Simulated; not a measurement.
# Band structure of BeTe by PBE, RPBE and r²SCAN

BeTe in the cubic space group F4̄3m, a = 5.540 Å. The same cell and path were run with PBE, RPBE and r²SCAN. Each set has its zero at its own valence-band top.

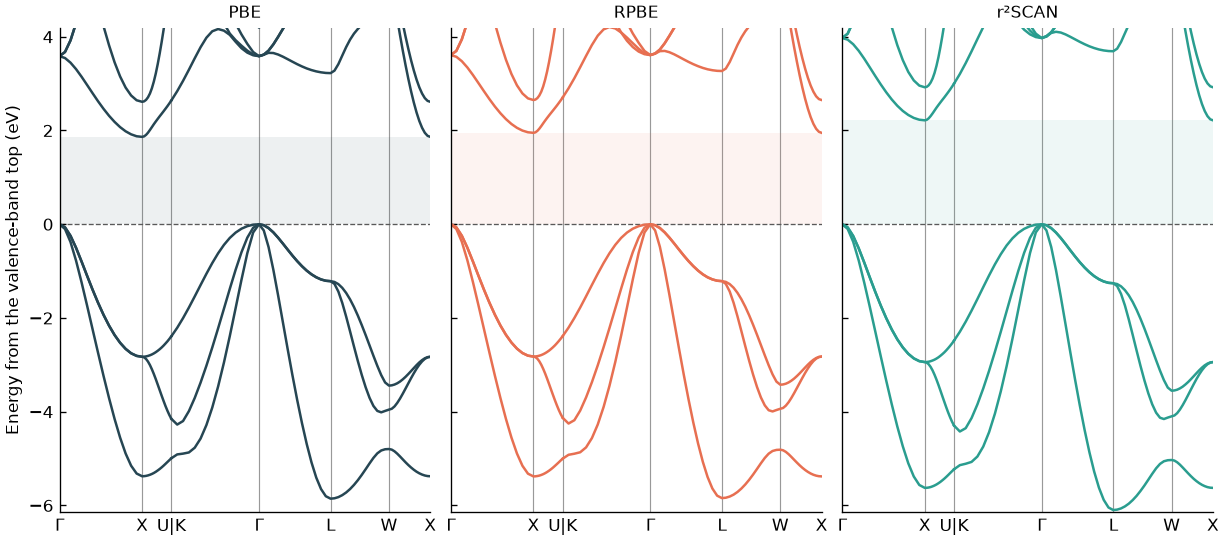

| functional | gap on the path (eV) | smallest vertical gap (eV) | valence top | conduction bottom |
| --- | --- | --- | --- | --- |
| PBE | 1.86 | 3.59 | Γ | X |
| RPBE | 1.95 | 3.61 | Γ | X |
| r²SCAN | 2.22 | 3.97 | Γ | X |

r²SCAN gives the widest gap on this path, 2.22 eV, and PBE the narrowest, 1.86 eV: 0.36 eV apart. Both band edges stay at the same points. Spin–orbit coupling is left out; with Te in the crystal it would split and shift some of these bands, gaps included.

Values given without a source come from calculations.

Measured cost of the runs behind these results (SCF, bands and DOS, BeTe, 2 atoms, k-mesh 8×8×8, dense mesh 16×16×16), all on 2 threads of AMD EPYC 9R45 (Zen 5), shared host:

| level | cutoff | wall time |
| --- | --- | --- |
| PBE | 420 eV | 2 s |
| r2SCAN | 500 eV | 3.4 s |
| RPBE | 420 eV | 2 s |
